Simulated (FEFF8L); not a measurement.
# EXAFS of Co₃Sn₂S₂ at the Sn K edge

Co₃Sn₂S₂ (space group R3̄m, No. 166); a = 5.357 Å and c = 13.127 Å. The EXAFS of one Sn site was computed with FEFF from the structure: scattering paths within 5.5 Å, amplitude factor 0.9. Left: the oscillations, weighted by k². Right: the size of their Fourier transform over k from 3 to 14.5 1/Å. Ticks at the foot mark the neighbours' distances.

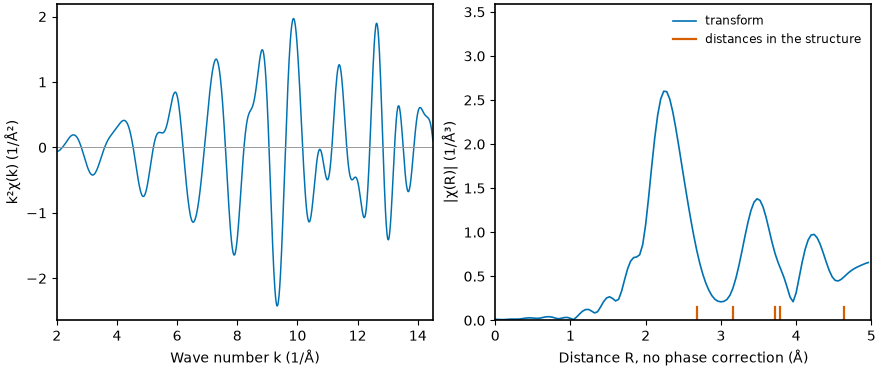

The transform's highest peak stands at 2.26 Å, 0.42 Å short of the nearest shell (six Co at 2.68 Å): without a phase correction peaks appear at too small a distance. Farther out follow six S at 3.16 Å, two S at 3.72 Å and six Sn at 3.79 Å. The crystal has two inequivalent Sn sites, over which a measurement averages. The damping is that of 20 K in a Debye model with an assumed Debye temperature of 310 K. As all pairs share one Debye temperature, stiff bonds come out too soft and soft ones too stiff.

Measured cost: 0.6 s on 1 thread of Arm Neoverse V2, shared host (FEFF8L, EXAFS paths, Co3Sn2S2, core hole full).
